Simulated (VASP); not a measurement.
# LaB6: phonons from a supercell

How does the lattice of LaB6 vibrate? The start is a cell from a database of measured crystal structures.

Calculated with VASP 6.6.1; LDA; plane waves and PAW (La, B).

## (1) Starting point

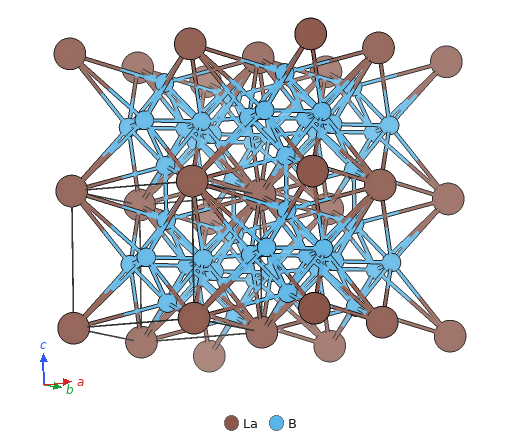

The starting structure, seen from a free direction (lanthanum brown, boron blue). 2×2×2 cells are drawn. Some periodic images of atoms are drawn too.

Coordinates:

```xyz
7
Lattice="4.1570 0.0000 0.0000 0.0000 4.1570 0.0000 0.0000 0.0000 4.1570" Properties=species:S:1:pos:R:3 pbc="T T T"
La    0.0000    0.0000    0.0000
B     2.0785    2.0785    3.3360
B     2.0785    2.0785    0.8210
B     2.0785    3.3360    2.0785
B     3.3360    2.0785    2.0785
B     2.0785    0.8210    2.0785
B     0.8210    2.0785    2.0785
```

## (2) Relax the host

The later steps need the crystal at this functional's own lattice; a raised cutoff keeps the stress reliable while the cell changes.

INCAR reads:

```
SYSTEM = LaB6
PREC = Accurate
ENCUT = 420
EDIFF = 1E-06
NELM = 120
ISMEAR = 0
SIGMA = 0.05
LREAL = .FALSE.
ALGO = Normal
GGA = CA
NBANDS = 21
LASPH = .TRUE.
LORBIT = 11
LWAVE = .FALSE.
LCHARG = .FALSE.
KPAR = 4
IBRION = 2
NSW = 40
ISIF = 3
EDIFFG = -0.02
POTIM = 0.4
```

POSCAR reads:

```
LaB6
1.0
    4.1570000000      0.0000000000      0.0000000000
    0.0000000000      4.1570000000      0.0000000000
    0.0000000000      0.0000000000      4.1570000000
La B
1 6
Direct
    0.0000000000      0.0000000000      0.0000000000
    0.5000000000      0.5000000000      0.8025000000
    0.5000000000      0.5000000000      0.1975000000
    0.5000000000      0.8025000000      0.5000000000
    0.8025000000      0.5000000000      0.5000000000
    0.5000000000      0.1975000000      0.5000000000
    0.1975000000      0.5000000000      0.5000000000
```

KPOINTS reads:

```
Automatic mesh
0
Gamma
5 5 5
0 0 0
```

Potentials, in the order of the species: La and B (LDA family, release 64).

Run with:

```
mpirun -np 4 vasp_std
```

Output:

```text
[banner, memory and clock lines left out]
running    4 mpi-ranks, on    1 nodes
 distrk:  each k-point on    1 cores,    4 groups
 distr:  one band on    1 cores,    1 groups

 POSCAR found type information on POSCAR LaB
 POSCAR found :  2 types and       7 ions
 LDA part: xc-table for (Slater(with rela. corr.)+CA(PZ))
 , standard interpolation
 POSCAR, INCAR and KPOINTS ok, starting setup
 FFT: planning ... GRIDC
 FFT: planning ... GRID_SOFT
 FFT: planning ... GRID
 WAVECAR not read
 entering main loop
       N       E                     dE             d eps       ncg     rms          rms(c)
DAV:   1     0.195559833012E+03    0.19556E+03   -0.99328E+03   436   0.147E+03
DAV:   2    -0.308440550484E+02   -0.22640E+03   -0.20627E+03   518   0.279E+02
DAV:   3    -0.580781406570E+02   -0.27234E+02   -0.26028E+02   681   0.133E+02
DAV:   4    -0.589994555135E+02   -0.92131E+00   -0.91544E+00   747   0.205E+01
DAV:   5    -0.590338282010E+02   -0.34373E-01   -0.34235E-01   675   0.323E+00    0.866E+00
DAV:   6    -0.546271285263E+02    0.44067E+01   -0.11359E+01   644   0.182E+01    0.408E+00
DAV:   7    -0.543102846312E+02    0.31684E+00   -0.44400E+00   696   0.101E+01    0.169E+00
DAV:   8    -0.544088030142E+02   -0.98518E-01   -0.20876E+00   715   0.131E+01    0.139E+00
DAV:   9    -0.542830063230E+02    0.12580E+00   -0.33780E-01   710   0.453E+00    0.665E-01
DAV:  10    -0.542680825548E+02    0.14924E-01   -0.21960E-01   755   0.360E+00    0.198E-01
DAV:  11    -0.542670252226E+02    0.10573E-02   -0.12720E-02   672   0.104E+00    0.909E-02
DAV:  12    -0.542671088345E+02   -0.83612E-04   -0.42558E-04   710   0.165E-01    0.722E-02
DAV:  13    -0.542668314138E+02    0.27742E-03   -0.19979E-03   699   0.389E-01    0.854E-03
DAV:  14    -0.542668334756E+02   -0.20618E-05   -0.88112E-05   699   0.886E-02    0.243E-03
DAV:  15    -0.542668336099E+02   -0.13433E-06   -0.34244E-06   616   0.112E-02
   1 F= -.54266834E+02 E0= -.54263608E+02  d E =-.542668E+02
 curvature:   0.00 expect dE= 0.000E+00 dE for cont linesearch  0.000E+00
 trial: gam= 0.00000 g(F)=  0.127E+00 g(S)=  0.201E+00 ort = 0.000E+00 (trialstep = 0.100E+01)
 search vector abs. value=  0.327E+00
 bond charge predicted
       N       E                     dE             d eps       ncg     rms          rms(c)
DAV:   1    -0.545749517772E+02   -0.30812E+00   -0.16283E+01   607   0.338E+01    0.277E+00
DAV:   2    -0.543257003382E+02    0.24925E+00   -0.90288E-01   663   0.107E+01    0.122E+00
DAV:   3    -0.542788138093E+02    0.46887E-01   -0.28314E-01   649   0.493E+00    0.291E-01
DAV:   4    -0.542823996876E+02   -0.35859E-02   -0.13768E-01   734   0.377E+00    0.355E-01
DAV:   5    -0.542755442602E+02    0.68554E-02   -0.45362E-02   708   0.217E+00    0.111E-01
DAV:   6    -0.542758618174E+02   -0.31756E-03   -0.28414E-03   604   0.312E-01    0.129E-01
DAV:   7    -0.542758771561E+02   -0.15339E-04   -0.21720E-04   714   0.873E-02    0.138E-01
DAV:   8    -0.542759866960E+02   -0.10954E-03   -0.15309E-04   683   0.109E-01    0.989E-02
DAV:   9    -0.542759408985E+02    0.45798E-04   -0.11234E-03   697   0.315E-01    0.460E-02
DAV:  10    -0.542759534901E+02   -0.12592E-04   -0.45780E-05   553   0.437E-02    0.356E-02
DAV:  11    -0.542759726728E+02   -0.19183E-04   -0.24215E-05   798   0.479E-02    0.329E-02
DAV:  12    -0.542759829257E+02   -0.10253E-04   -0.11876E-05   691   0.374E-02    0.399E-02
DAV:  13    -0.542759673417E+02    0.15584E-04   -0.59753E-06   620   0.131E-02    0.404E-02
DAV:  14    -0.542759488726E+02    0.18469E-04   -0.11710E-05   617   0.184E-02    0.374E-02
DAV:  15    -0.542759154373E+02    0.33435E-04   -0.71047E-05   710   0.699E-02    0.146E-02
DAV:  16    -0.542759082051E+02    0.72321E-05   -0.27664E-05   715   0.352E-02    0.458E-03
DAV:  17    -0.542759076315E+02    0.57366E-06   -0.32446E-06   607   0.136E-02
   2 F= -.54275908E+02 E0= -.54274876E+02  d E =-.907402E-02
[...]
3 F= -.54355056E+02 E0= -.54353117E+02  d E =-.882227E-01
[...]
4 F= -.54361449E+02 E0= -.54358893E+02  d E =-.639263E-02
 trial-energy change:   -0.006393  1 .order   -0.006163   -0.024238    0.011912
 step:   0.6143(harm=  0.6068)  dis= 0.00487  next Energy=   -54.363355 (dE=-0.830E-02)
 bond charge predicted
       N       E                     dE             d eps       ncg     rms          rms(c)
DAV:   1    -0.543658953527E+02   -0.44464E-02   -0.12811E-01   589   0.283E+00    0.257E-01
DAV:   2    -0.543637084383E+02    0.21869E-02   -0.89502E-03   698   0.106E+00    0.911E-02
DAV:   3    -0.543633516456E+02    0.35679E-03   -0.14531E-03   691   0.271E-01    0.197E-02
DAV:   4    -0.543633491535E+02    0.24921E-05   -0.12464E-04   801   0.725E-02    0.111E-02
DAV:   5    -0.543633499936E+02   -0.84009E-06   -0.88242E-06   600   0.190E-02
   5 F= -.54363350E+02 E0= -.54360994E+02  d E =-.829364E-02
 curvature:  -0.33 expect dE=-0.184E-04 dE for cont linesearch -0.206E-07
 trial: gam= 0.01525 g(F)=  0.391E-04 g(S)=  0.174E-04 ort =-0.427E-04 (trialstep = 0.847E+00)
 search vector abs. value=  0.618E-04
 reached required accuracy - stopping structural energy minimisation
```

The job ended after 21 s (4 MPI ranks of AMD EPYC 7R43, shared host; peak memory 0.51 GiB).

The logs omit lines about the potential files and the build; timing stands in the text.

OUTCAR, selected parts (step 2):

```text
ion  position               nearest neighbor table
   1  0.000  0.000  0.000-
   2  0.500  0.500  0.803-   3 1.64   4 1.78   5 1.78   6 1.78   7 1.78
   3  0.500  0.500  0.197-   2 1.64   4 1.78   5 1.78   6 1.78   7 1.78
   4  0.500  0.803  0.500-   6 1.64   3 1.78   5 1.78   2 1.78   7 1.78
   5  0.803  0.500  0.500-   7 1.64   3 1.78   4 1.78   6 1.78   2 1.78
   6  0.500  0.197  0.500-   4 1.64   3 1.78   2 1.78   5 1.78   7 1.78
   7  0.197  0.500  0.500-   5 1.64   3 1.78   4 1.78   2 1.78   6 1.78

  LATTYP: Found a simple cubic cell.
 ALAT       =     4.1570000000

 Subroutine GETGRP returns: Found 48 space group operations
 (whereof 48 operations were pure point group operations)

The static configuration has the point symmetry O_h .

 Found     10 irreducible k-points:

   k-points           NKPTS =     10   k-points in BZ     NKDIM =     10   number of bands    NBANDS=     21

   dimension x,y,z NGX =    28 NGY =   28 NGZ =   28
   dimension x,y,z NGXF=    56 NGYF=   56 NGZF=   56

   ENCUT  =  420.0 eV  30.87 Ry    5.56 a.u.   6.95  6.95  6.95*2*pi/ulx,y,z

   NELECT =      29.0000    total number of electrons

 k-points in reciprocal lattice and weights: Automatic mesh
   0.00000000  0.00000000  0.00000000       0.008
   0.20000000  0.00000000  0.00000000       0.048
   0.40000000  0.00000000  0.00000000       0.048
   0.20000000  0.20000000  0.00000000       0.096
   0.40000000  0.20000000  0.00000000       0.192
   0.40000000  0.40000000  0.00000000       0.096
   0.20000000  0.20000000  0.20000000       0.064
   0.40000000  0.20000000  0.20000000       0.192
   0.40000000  0.40000000  0.20000000       0.192
   0.40000000  0.40000000  0.40000000       0.064

 average (electrostatic) potential at core
       1 -95.2098       2 -28.7633       3 -28.7633       4 -28.7633       5 -28.7633
       6 -28.7633       7 -28.7633

 E-fermi :   8.7652

 k-point     1 :       0.0000    0.0000    0.0000
  band No.  band energies     occupation
    ...
     10       1.9896      2.00000
     11       1.9896      2.00000
     12       7.0003      2.00000
     13       7.0003      2.00000
     14       7.0003      2.00000
     15       9.0866      0.00000
     16       9.0866      0.00000
     17       9.0866      0.00000
     18      10.4966      0.00000
     19      10.4966      0.00000
    ...

 k-point     2 :       0.2000    0.0000    0.0000
  band No.  band energies     occupation
    ...
     11       3.6235      2.00000
     12       6.1798      2.00000
     13       6.1798      2.00000
     14       7.1225      2.00000
     15       7.7754      2.00000
     16       9.9921      0.00000
     17       9.9921      0.00000
     18      10.5126      0.00000
     19      10.8244      0.00000
     20      10.9421      0.00000
    ...

 k-point     3 :       0.4000    0.0000    0.0000
  band No.  band energies     occupation
    ...
     11       5.3779      2.00000
     12       5.4933      2.00000
     13       5.4933      2.00000
     14       6.5076      2.00000
     15       7.3459      2.00000
     16      10.4197      0.00000
     17      10.5293      0.00000
     18      10.5293      0.00000
     19      10.9982      0.00000
     20      10.9982      0.00000
    ...

  Total       -0.0323890     -0.0323890     -0.0323890      0.0000000      0.0000000     -0.0000000
  in kB       -0.7528588     -0.7528588     -0.7528588      0.0000000      0.0000000     -0.0000000
  external PRESSURE =      -0.7528588 kB  Pullay stress =       0.0000000 kB

  energy-cutoff  :      420.00
  volume of cell :       68.93
      direct lattice vectors                 reciprocal lattice vectors
     4.100135179  0.000000000  0.000000000     0.243894398 -0.000000000  0.000000000
     0.000000000  4.100135179  0.000000000    -0.000000000  0.243894398 -0.000000000
    -0.000000000  0.000000000  4.100135179    -0.000000000 -0.000000000  0.243894398

 POSITION                                       TOTAL-FORCE (eV/Angst)
 -----------------------------------------------------------------------------------
      0.00000      0.00000      0.00000        -0.000000     -0.000000      0.000000
      2.05007      2.05007      3.28067        -0.000000     -0.000000     -0.012988
      2.05007      2.05007      0.81947        -0.000000      0.000000      0.012988
      2.05007      3.28067      2.05007        -0.000000     -0.012988     -0.000000
      3.28067      2.05007      2.05007        -0.012988     -0.000000     -0.000000
      2.05007      0.81947      2.05007        -0.000000      0.012988      0.000000
      0.81947      2.05007      2.05007         0.012988      0.000000      0.000000
 -----------------------------------------------------------------------------------
    total drift:                                0.000000     -0.000000      0.000000

  FREE ENERGIE OF THE ION-ELECTRON SYSTEM (eV)
  ---------------------------------------------------
  free  energy   TOTEN  =       -54.3633499936 eV

  energy  without entropy=      -54.3586377746  energy(sigma->0) =      -54.36099388

 reached required accuracy - stopping structural energy minimisation

 total charge
# of ion       s       p       d       f       tot
--------------------------------------------------
    1        2.008   5.650   0.669   0.250   8.578
    2        0.700   1.411   0.000   0.000   2.111
    3        0.700   1.411   0.000   0.000   2.111
    4        0.700   1.411   0.000   0.000   2.111
    5        0.700   1.411   0.000   0.000   2.111
    6        0.700   1.411   0.000   0.000   2.111
    7        0.700   1.411   0.000   0.000   2.111
--------------------------------------------------
tot          6.211  14.115   0.669   0.250  21.244

[... 3 further parts left out ...]
```

CONTCAR:

```
LaB6
   1.00000000000000
     4.1001351793005760    0.0000000000000000    0.0000000000000000
     0.0000000000000000    4.1001351793005760    0.0000000000000000
    -0.0000000000000000    0.0000000000000000    4.1001351793005760
  La              B
     1     6
Direct
     0.0000000000000000    0.0000000000000000    0.0000000000000000
     0.5000000000000000    0.5000000000000000    0.8001366199145284
     0.5000000000000000    0.5000000000000000    0.1998633800854715
     0.5000000000000000    0.8001366199145284    0.5000000000000000
     0.8001366199145284    0.5000000000000000    0.5000000000000000
     0.5000000000000000    0.1998633800854715    0.5000000000000000
     0.1998633800854715    0.5000000000000000    0.5000000000000000
```

This run has no spin polarisation. Its electron count is odd, so without a moment it is a metal by construction. The k-mesh is coarse for a metal. The run keeps the 48 symmetry operations of its start, so it cannot find a distortion of lower symmetry.

Step by step:

```csv
step,energy less that of the first step (eV),largest force (eV/Å),pressure (GPa),volume (Å³)
1,0.0000,0.7399,-7.77,71.84
2,-0.0091,1.3357,4.57,67.78
3,-0.0882,0.2608,-1.86,69.68
4,-0.0946,0.1489,0.80,68.57
5,-0.0965,0.0130,-0.08,68.93
```

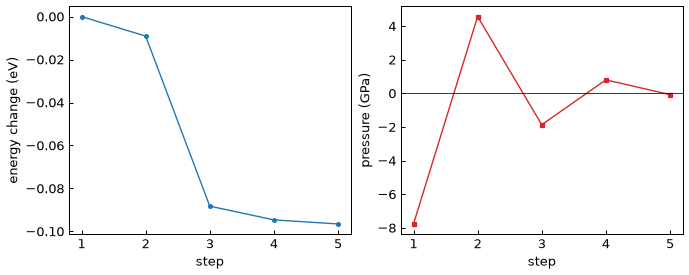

Energy and pressure along the relaxation.

```csv
"conventional cell, symmetrised",before,after,change
a (Å),4.157,4.100,-1.4 %
b (Å),4.157,4.100,-1.4 %
c (Å),4.157,4.100,-1.4 %
volume (Å³/atom),10.26,9.85,-4.0 %
```

The relaxed structure:

```xyz
7
Lattice="4.1001 0.0000 0.0000 0.0000 4.1001 0.0000 0.0000 0.0000 4.1001" Properties=species:S:1:pos:R:3 pbc="T T T"
La    0.0000    0.0000    0.0000
B     2.0501    2.0501    3.2807
B     2.0501    2.0501    0.8195
B     2.0501    3.2807    2.0501
B     3.2807    2.0501    2.0501
B     2.0501    0.8195    2.0501
B     0.8195    2.0501    2.0501
```

Numbers from this step:

- electronic cycles: 53
- electrons: 29
- free energy (TOTEN): -54.3633 eV
- energy at zero smearing: -54.3610 eV
- Fermi energy: 8.765 eV
- pressure: -0.07529 GPa
- metallic: yes

The run ended after 5 ionic steps, 0.097 eV below its first step, once forces and stress met EDIFFG = -0.02.

[end of part 1 of 4]

[Lines on the potential files, build, host, timing and source positions are cut from VASP's logs without a mark.]

[Logs are printed without paths, hosts, clocks, repeated set-up lines and the standing remarks that a program may print on its own settings, such as how far it seeks lower states.]

[Hosts, paths, dates, database ids (printed as entryN), source tags and the programs' standing remarks are cut or masked in the printed files.]

[Runs that stopped without an error message from VASP are left out.]
